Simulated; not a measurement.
# GaCuSe₂: crystal structure

GaCuSe₂ (space group I4̄2d, No. 122); a = 5.509 Å and c = 10.959 Å. This is the relaxed structure, by LDA.

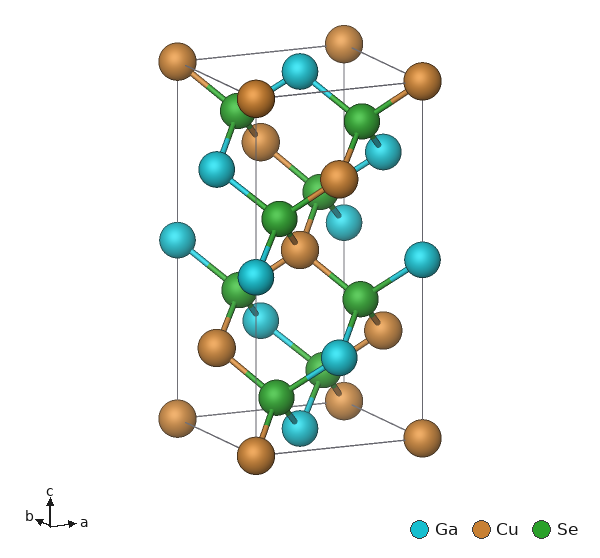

An atom on a face belongs half to this cell, one on an edge a quarter and one at a corner an eighth, since the neighbouring cells share it. That gives:

| element | place | drawn | share of each | atoms |
| --- | --- | --- | --- | --- |
| Ga | on an edge | 4 | 1/4 | 1 |
| Ga | on a face | 6 | 1/2 | 3 |
| Cu | at a corner | 8 | 1/8 | 1 |
| Cu | on a face | 4 | 1/2 | 2 |
| Cu | inside | 1 | 1 | 1 |
| Se | inside | 8 | 1 | 8 |

So the cell holds 4 Ga, 4 Cu and 8 Se, which is four formula units of GaCuSe₂.

Its volume is 332.57 Å³ and the atoms in it weigh 1164.84 u, so the density is 1164.84 × 1.6605 / 332.57 = 5.82 g/cm³.

Cost of the run (cell relaxation, LDA, GaCuSe2, 8 atoms, k-mesh 8×8×8, cutoff 420 eV): 2.8 min of wall time on 4 threads of Arm Neoverse V1, shared host.
